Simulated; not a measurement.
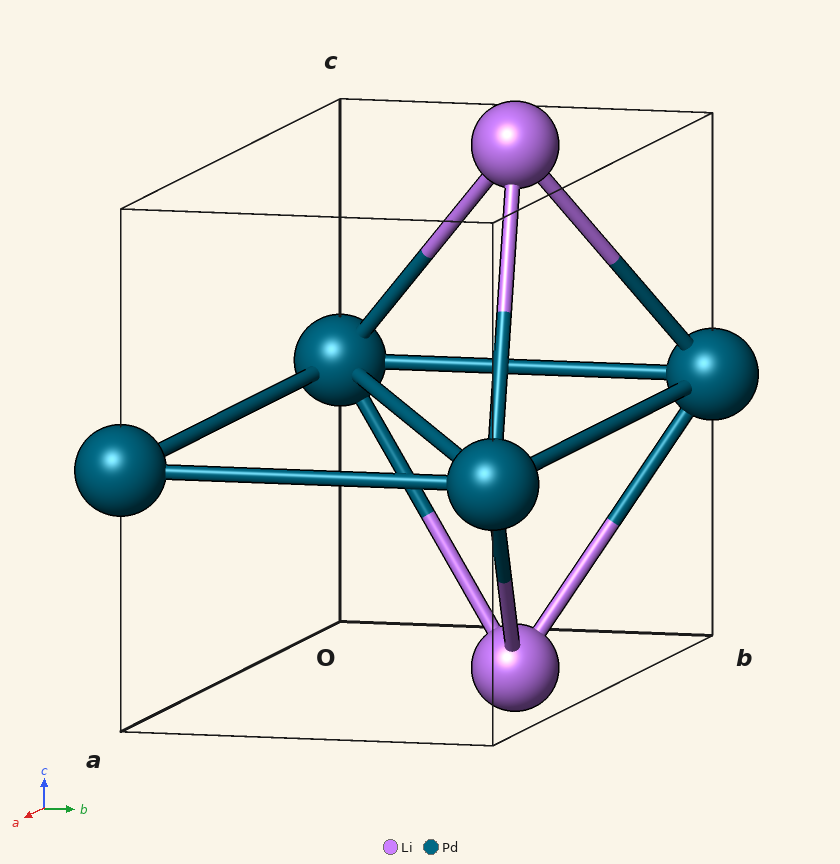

One unit cell is drawn above. Crystal: LiPd, a calculation's input that goes back to an entry of the Crystallography Open Database (an earlier step may have relaxed or displaced it). All values are computed from the atomic coordinates in the standard setting (tolerance 0.002 Å).

```xyz
2
Lattice="2.7670 0.0000 0.0000 -1.3835 2.3963 0.0000 0.0000 0.0000 4.1490" Properties=species:S:1:pos:R:3 pbc="T T T"
Li    0.0000    1.5975    0.0000
Pd    0.0000    0.0000    2.0745
```

> What is its point group?

-6m2 (D3h), order 12, hexagonal system: one −6 axis, three twofold axes, four mirror planes.

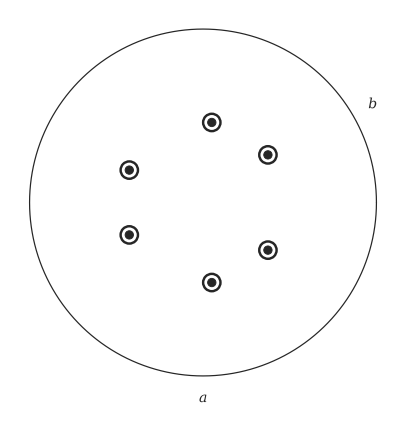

Stereographic projection: filled dots lie in the upper hemisphere, open rings in the lower. The poles are one general form. The c axis points at the viewer.

> What does this class allow?

Class -6m2 is not centrosymmetric; not polar, but piezoelectricity is allowed; it is not chiral. Its Laue class is 6/mmm.

Time and hardware: the PBE single point behind this (18 atoms in its input) took 10 s of wall time on 4 threads (processor not recorded). Launch command: `dft run input.yaml --threads 4 --pin off --max-ram 5120MiB --backend cpu --events-out ev --progress --plain --runs-dir out`. The program was a development build.
